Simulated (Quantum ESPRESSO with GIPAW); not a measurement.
# Reading a static ³¹P powder pattern: RbPO₃

RbPO₃, orthorhombic, space group Pnma (No. 62). Shieldings were computed by the GIPAW method with PBEsol in Quantum ESPRESSO, after the atoms had been relaxed in the given cell. A straight line, fitted to 5 measured shifts of other solids with a scatter of 0.8 ppm, turns shielding into shift; the zero is 85 % H₃PO₄ in water. The plot shows what the P site would give in a powder that doesn't spin, from the shielding tensor alone; couplings to other nuclei are left out, and 4.8 ppm of broadening is added. The tensor is scaled by the slope of the line, as the shift is.

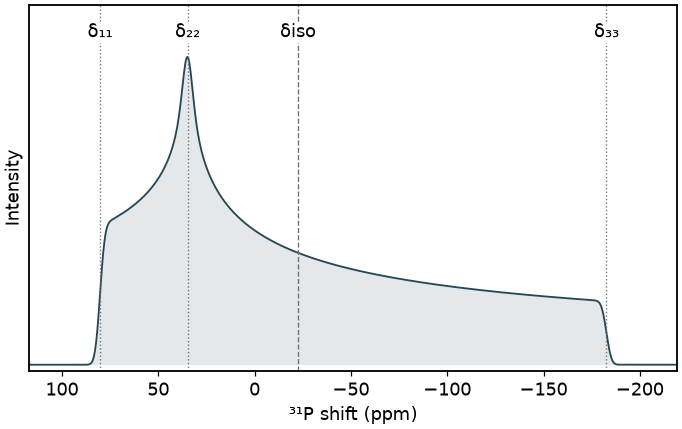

Each P atom has four O at 1.50 to 1.63 Å, two of them bridging. The pattern begins at δ₁₁ = 80.3 ppm, peaks at δ₂₂ = 34.8 ppm and ends at δ₃₃ = −182.7 ppm: the shifts with the field along each of the tensor's own axes. The span is 263.0 ppm; the mean of the three, −22.5 ppm, is where the line stands under fast magic-angle spinning. The run says nothing on whether this crystal structure is the stable one.

Measured cost of this study's runs, whether or not they are used above (PBEsol, RbPO3, 20 atoms, k-mesh 4×3×2, cutoff 55 Ry), all on 4 MPI ranks of Arm Neoverse V2, shared host:

| program | run | wall time |
| --- | --- | --- |
| Quantum ESPRESSO's pw.x | SCF | 3.1 min |
| Quantum ESPRESSO's gipaw.x | NMR shieldings | 17 min |

Each time is that of one step. Some steps read the files of earlier runs, which need not all be listed here.

[This study's Quantum ESPRESSO runs used a patched development version (8.0dev).]
